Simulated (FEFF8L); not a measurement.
# AuTe₂: extended fine structure at the Au L₃ edge

AuTe₂ (space group C2/m, No. 12), a = 7.195 Å, b = 4.415 Å, c = 5.070 Å and β = 90.0°. The EXAFS of the Au atoms was computed with FEFF from the structure: scattering paths within 5.5 Å, amplitude factor 1. Left: the oscillations, weighted by k². Right: the size of their Fourier transform over k from 3 to 14.5 1/Å. Ticks at the foot mark the neighbours' distances.

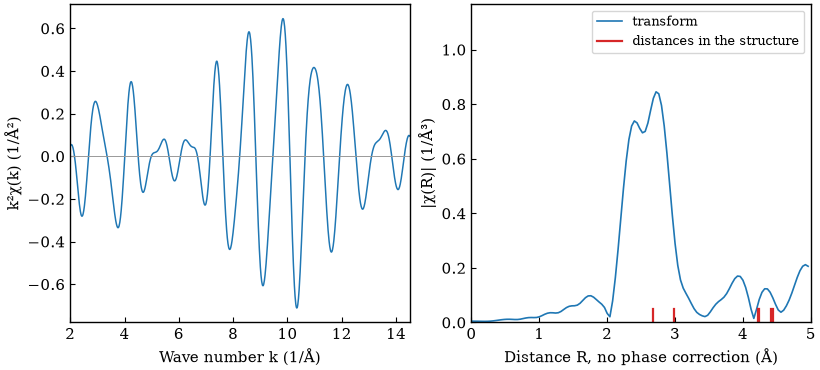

The nearest neighbours are two Te at 2.67 Å, four Te at 2.98 Å, four Au at 4.22 Å and two Te at 4.24 Å. The transform's peaks needn't stand at these distances: no phase correction is made, shells interfere, scattering over several neighbours adds peaks of its own, and a heavy neighbour alone can give two peaks. The highest peak lies at 2.73 Å. The damping is that of 150 K in a Debye model with an assumed Debye temperature of 150 K. As all pairs share one Debye temperature, stiff bonds come out too soft and soft ones too stiff.

The run (FEFF8L, EXAFS paths, Te2Au, core hole full) took 14 s on 1 thread of Intel Xeon Platinum 8375C at 2.90GHz (Ice Lake), shared host.
